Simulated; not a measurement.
System: CdTe.

The calculation's input:

```
crystal:
  lattice:
    - [-6.4910890995, 6.4910890995, -6.4910890995]
    - [6.4910890995, -6.4910890995, -6.4910890995]
    - [-6.4910890995, -6.4910890995, 6.4910890995]
  atoms:
    - { symbol: Cd, position: [0.0, 0.25, 0.75] }
    - { symbol: Cd, position: [0.75, 0.25, 1.0] }
    - { symbol: Cd, position: [0.5, 0.25, 0.25] }
    - { symbol: Cd, position: [0.25, 0.0, 0.75] }
    - { symbol: Cd, position: [0.25, 0.25, 0.5] }
    - { symbol: Cd, position: [1.0, 1.0, 1.0] }
    - { symbol: Cd, position: [0.75, 0.0, 0.25] }
    - { symbol: Cd, position: [0.5, 0.75, 0.75] }
    - { symbol: Cd, position: [0.5, 0.0, 0.5] }
    - { symbol: Cd, position: [0.25, 0.75, 1.0] }
    - { symbol: Cd, position: [0.0, 0.75, 0.25] }
    - { symbol: Cd, position: [0.75, 0.5, 0.75] }
    - { symbol: Cd, position: [0.75, 0.75, 0.5] }
    - { symbol: Cd, position: [0.5, 0.5, 1.0] }
    - { symbol: Cd, position: [0.25, 0.5, 0.25] }
    - { symbol: Cd, position: [0.0, 0.5, 0.5] }
    - { symbol: Te, position: [0.0, 0.5, 0.75] }
    - { symbol: Te, position: [0.75, 0.5, 0.0] }
    - { symbol: Te, position: [0.5, 0.5, 0.25] }
    - { symbol: Te, position: [0.25, 0.25, 0.75] }
    - { symbol: Te, position: [0.25, 0.5, 0.5] }
    - { symbol: Te, position: [0.0, 0.25, 0.0] }
    - { symbol: Te, position: [0.75, 0.25, 0.25] }
    - { symbol: Te, position: [0.5, 0.0, 0.75] }
    - { symbol: Te, position: [0.5, 0.25, 0.5] }
    - { symbol: Te, position: [0.25, 0.0, 0.0] }
    - { symbol: Te, position: [0.0, 0.0, 0.25] }
    - { symbol: Te, position: [0.75, 0.75, 0.75] }
    - { symbol: Te, position: [0.75, 0.0, 0.5] }
    - { symbol: Te, position: [0.5, 0.75, 0.0] }
    - { symbol: Te, position: [0.25, 0.75, 0.25] }
    - { symbol: Te, position: [0.0, 0.75, 0.5] }
basis:
  ecutwfc: 420
  xc_grid: 2
kpoints:
  mp_grid: { grid: [2, 2, 2], shift: [0.5, 0.5, 0.5] }
hamiltonian:
  xc: pbesol
scf:
  occupations: { method: gaussian, width: 0.02 }
output:
  forces: true
  stress: true
  eigenvalues: true
  write_density: true
  write_potential: true
  elf: true
  volumetric_format: npy
```

Run with:

```sh
dft run input.yaml --threads 8 --pin off --max-ram 16384MiB --backend cpu --events-out ev --progress --plain --runs-dir out
```

Space group F-43m; a structure from a database of computed crystals, not necessarily the ambient phase.

These are results of DFT PBEsol, scalar-relativistic, plane waves, PAW, not measurements.

Predict the valence pseudo-density and electron localisation function between the atoms.

Answer. Cd–Te (2.81 Å): ρ at the midpoint is about 0.35 e/Å³; the ELF peaks at about 0.65 in the valence shell of Te, 1.2 Å from its nucleus, and is about 0.50 at the midpoint.

Metal or insulator at this level of theory?

Answer. It is gapped, with a Kohn–Sham gap of 2.3 eV on the k-point mesh (the band edges may lie off the mesh, which would make the gap smaller).

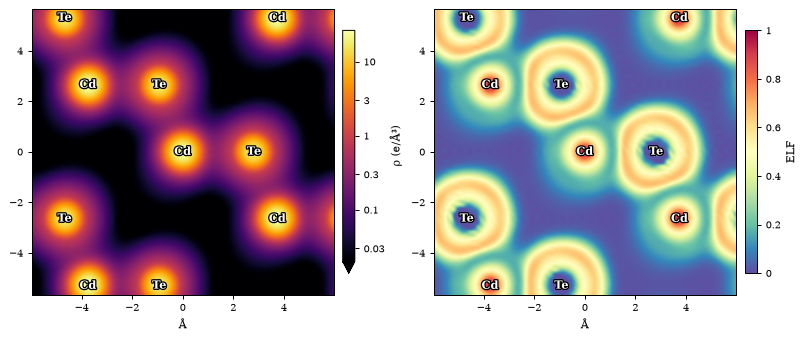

Computed valence pseudo-density and electron localisation function on the (100) plane of the calculation cell, in this order. 

A run of the PBEsol single point behind this (32 atoms in its input) took 22 s of wall time on 8 threads of Arm Neoverse V2, with a peak memory of 3.6 GiB. The host was shared with other jobs. The program was a development build.
